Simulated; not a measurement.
# AlN: Seebeck coefficient of electrons by PBEsol, PBE and LDA

AlN in the cubic space group F4̄3m; a = 4.368 Å. The same cell, computed in the unnamed code with PBEsol, PBE and LDA; rigid bands, constant relaxation time.

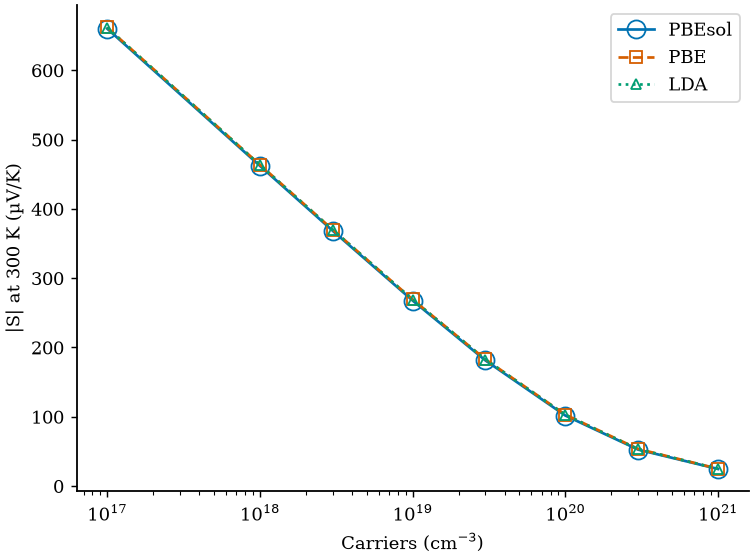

| functional | gap (eV) | |S| at 10²⁰ cm⁻³ (µV/K) |
| --- | --- | --- |
| PBEsol | 3.20 | 102 |
| PBE | 3.33 | 103 |
| LDA | 3.24 | 103 |

The gap ranges from 3.20 to 3.33 eV, but |S| of electrons at 10²⁰ cm⁻³ differs by only 1 µV/K: with one kind of carrier S depends on the shape of its own band edge, not on the gap. This is not the usual form of AlN, which has the space group P6₃mc.

Wall times in the study that this comes from, which may hold more runs than are used here (AlN, 2 atoms), all on 4 threads of Arm Neoverse V1, shared host:

| program | run | level | k-mesh | cutoff | dense mesh | wall time |
| --- | --- | --- | --- | --- | --- | --- |
| unnamed code | SCF | PBEsol | 8×8×8 | 420 eV | – | 0.37 s |
| unnamed code | SCF | PBEsol | 10×10×10 | 420 eV | – | 0.55 s |
| unnamed code | SCF, dense-mesh levels and bands, from a saved state | PBEsol | 10×10×10 | 420 eV | 24×24×24 | 2.3 s |
| unnamed code | SCF and states at listed k-points, from a saved state | PBEsol | 10×10×10 | 420 eV | – | 1.2 s |
| unnamed code | SCF | PBE, spin-orbit | 10×10×10 | 420 eV | – | 1.6 s |
| unnamed code | SCF, dense-mesh levels and bands, from a saved state | PBE, spin-orbit | 10×10×10 | 420 eV | 22×22×22 | 8.2 s |
| unnamed code | SCF and states at listed k-points, from a saved state | PBE, spin-orbit | 10×10×10 | 420 eV | – | 4.4 s |
| BoltzTraP2 | BoltzTraP2 interpolation and integration | PBE, spin-orbit | – | – | 22×22×22 | 10 s |
| unnamed code | SCF | PBE | 10×10×10 | 420 eV | – | 0.55 s |
| unnamed code | SCF, dense-mesh levels and bands, from a saved state | PBE | 10×10×10 | 420 eV | 24×24×24 | 2.3 s |
| unnamed code | SCF and states at listed k-points, from a saved state | PBE | 10×10×10 | 420 eV | – | 1.2 s |
| unnamed code | SCF | LDA | 10×10×10 | 420 eV | – | 0.58 s |
| unnamed code | SCF, dense-mesh levels and bands, from a saved state | LDA | 10×10×10 | 420 eV | 24×24×24 | 2.4 s |
| unnamed code | SCF and states at listed k-points, from a saved state | LDA | 10×10×10 | 420 eV | – | 1.2 s |
